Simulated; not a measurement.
# Density of states of 1T-CdCl₂ monolayer compressed by 1 %

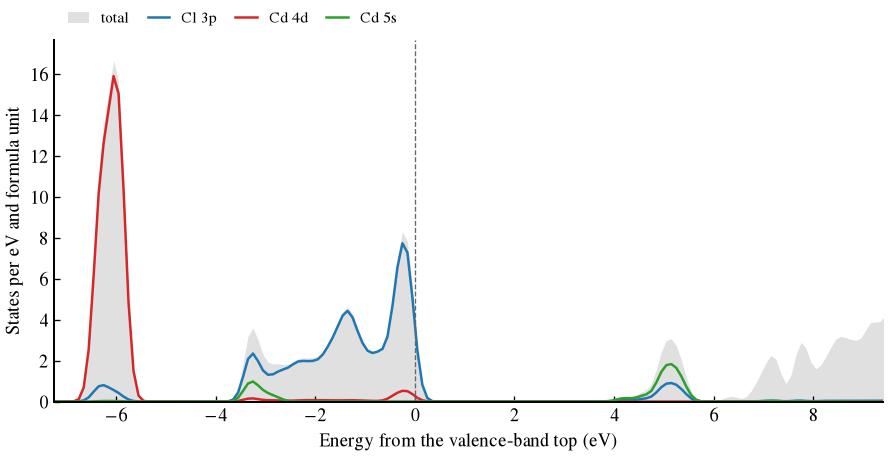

1T-CdCl₂ monolayer compressed by 1 %, a = 3.812 Å in the plane. A PBEsol calculation by the program (a plane-wave cutoff of 420 eV and 12 × 12 × 1 k-points). The curves are smoothed (Gaussian, σ = 0.1 eV). Zero is the top of the valence band. Much of the empty weight without a curve is what the projection leaves unassigned; the run counts them as Cd 5p, though other empty shells have a part in them.

At the top of the valence band, within 1 eV of its edge, the states are almost purely Cl 3p (94 %). Above the gap of 4.0 eV, the first 1.5 eV of empty states are mostly Cd 5s (60 %) with Cl 3p (29 %). Two groups of filled states stand apart in the plot, 2.1 eV from each other: 12 electrons per formula unit between −3.6 and 0.0 eV (Cl 3p leads) and 10 electrons per formula unit between −6.7 and −5.7 eV (Cd 4d leads). The tallest filled peak in the plot stands near −6.1 eV and is nearly all Cd 4d (95 %).

With PBEsol, a closed shell like Cd 4d comes out too close to the valence-band top. PBEsol as a rule gives too small a gap.

Cost of the run (SCF, states at listed k-points and DOS, PBEsol, CdCl2, 3 atoms, k-mesh 12×12×1, cutoff 420 eV): 4.4 s of wall time on 4 threads of Arm Neoverse V1, shared host.
